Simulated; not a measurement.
# Band structure of BN under strain

Qingsongite (BN) in the cubic space group F4̄3m, with a = 3.615 Å. Calculated with the LDA functional (a plane-wave cutoff of 420 eV and 10 × 10 × 10 k-points). Changes of the cell edges count from the unstrained cell. Each panel has its zero at its own valence-band top.

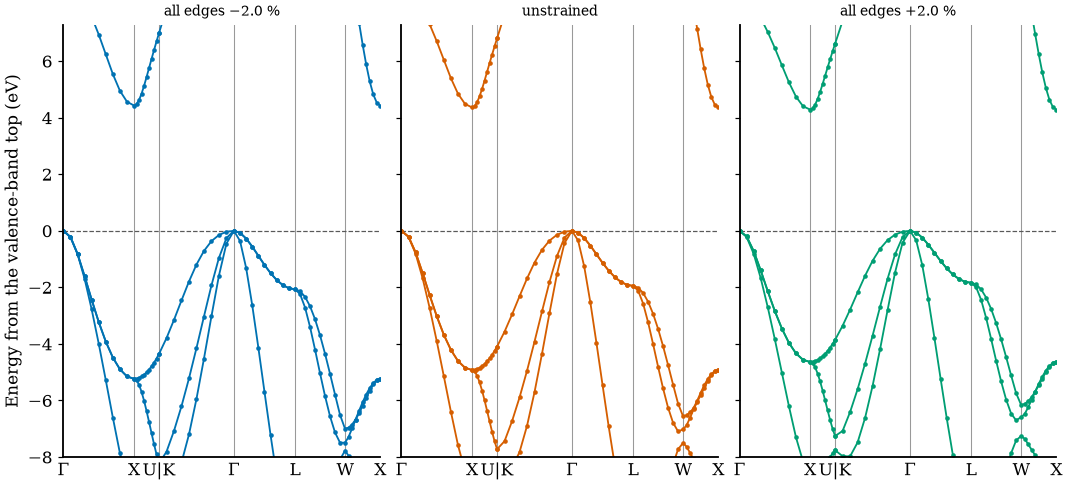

```
            cell  gap on the path (eV)  smallest vertical gap (eV)  valence top  conduction bottom
all edges −2.0 %                  4.43                        8.98            Γ                  X
      unstrained                  4.36                        8.70            Γ                  X
all edges +2.0 %                  4.29                        8.42            Γ                  X
```

The gap on this path is largest at all edges −2.0 %, 4.43 eV, and smallest at all edges +2.0 %, 4.29 eV. Gaps from LDA tend to fall short of measured ones, often by a third or more.

Wall times of the underlying runs (SCF and bands, LDA, BN, 2 atoms, k-mesh 10×10×10, cutoff 420 eV): 3 runs, 0.69 to 0.7 s each, on 14 threads of Arm Neoverse V2, shared host.
